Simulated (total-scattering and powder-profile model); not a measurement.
# Reading crystallite size from peak widths: CaCr₂O₄

CaCr₂O₄ (space group Imma, No. 74), a = 6.228 Å, b = 6.310 Å and c = 8.612 Å (computed by DFT). The lines were simulated for Cu Kα₁ and Kα₂ radiation with everything equal but the crystallites: large ones, ones of 100 nm and 30 nm, and ones with a microstrain of 0.4 %. The left panel shows the shape that the simulation gives one line, without its neighbours; the right one shows the widths of all lines. All widths are those of the Kα₁ line alone; the Kα₂ line beside it widens the peak that is measured.

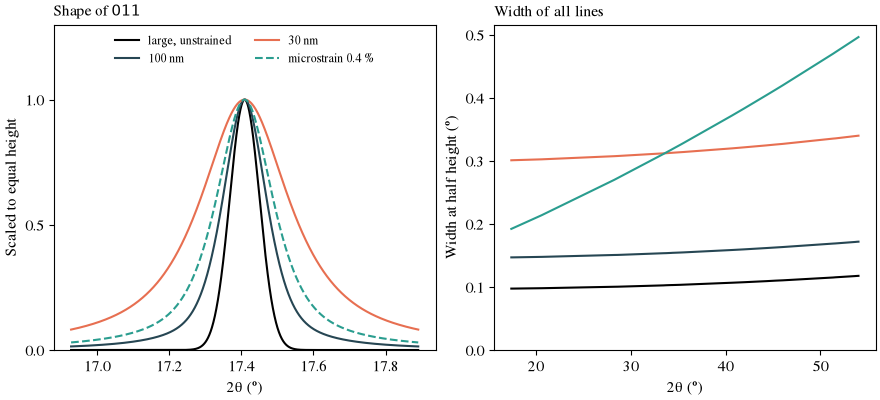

(011) at 17.4° is 0.097° wide for large, unstrained crystallites, which is the instrument's share, and 0.301° for crystallites of 30 nm. Scherrer's formula D = 0.9λ/(β cos θ), with the difference of 0.204° as β, gives 39 nm against the 30 nm put in; the two widths don't simply add, since the instrument's part is Gaussian and that of the size Lorentzian. Microstrain, a spread of the lattice constants, broadens lines by 4ε tan θ and so acts most at high angles (0.192° to 0.496° wide over this range at 0.4 %), while the size broadens them by 1/cos θ, nearly evenly at low angles. That difference tells the two apart. The run says nothing on whether this crystal structure is the stable one.
